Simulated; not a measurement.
# Atomic motion in the optical modes of LaRh₃B₂

LaRh₃B₂ (space group P6/mmm, No. 191). The arrows show how the atoms move in three of the vibrations at the zone centre; half a period later all arrows turn round. Modes computed with LDA by linear response (a plane-wave cutoff of 420 eV and 10 × 10 × 12 k-points), at the computed lattice constants.

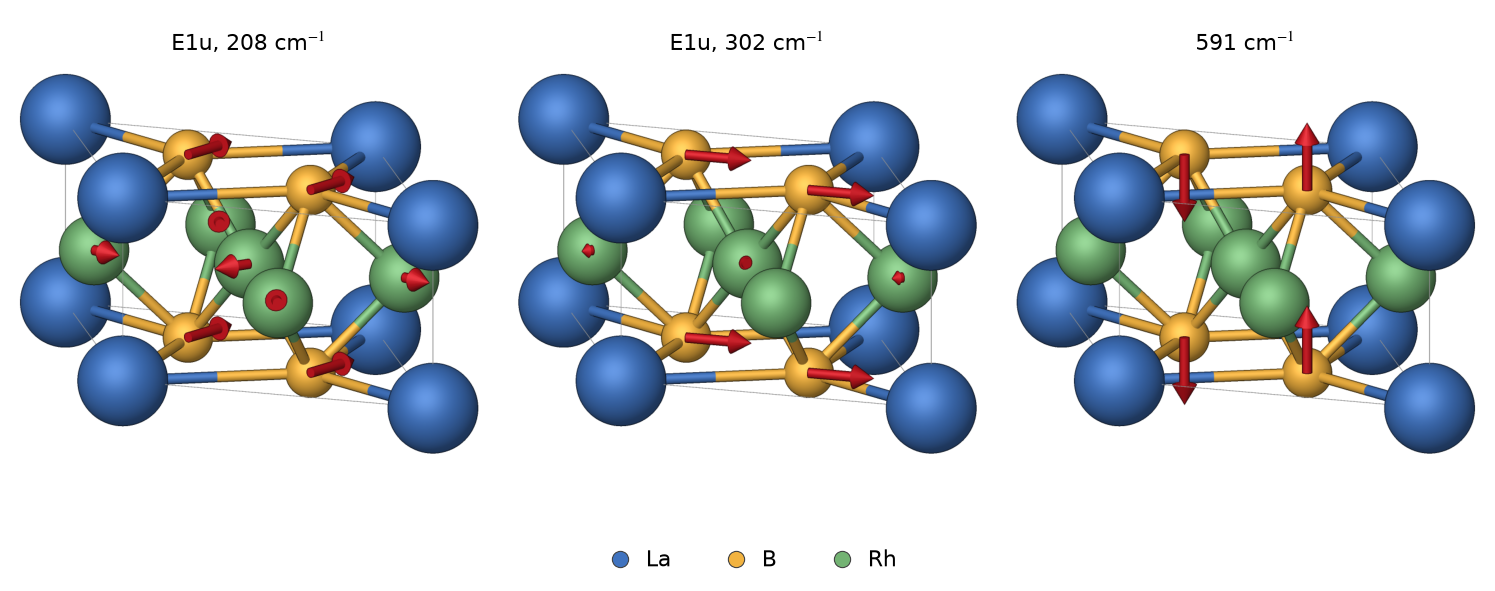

The E1u mode at 208 cm⁻¹ is twofold, so the motion can also point elsewhere; in it Rh has 78 % of the kinetic energy. The E1u mode at 302 cm⁻¹ is twofold, so the motion can also point elsewhere; in it B has 74 % of the kinetic energy. The mode at 591 cm⁻¹: only B atoms move.

Run time: 5.9 s on 1 × NVIDIA GB200 with 16 threads of Arm Neoverse V2, shared host (DFPT phonons, LDA, LaB2Rh3, 6 atoms, k-mesh 10×10×12, cutoff 420 eV).
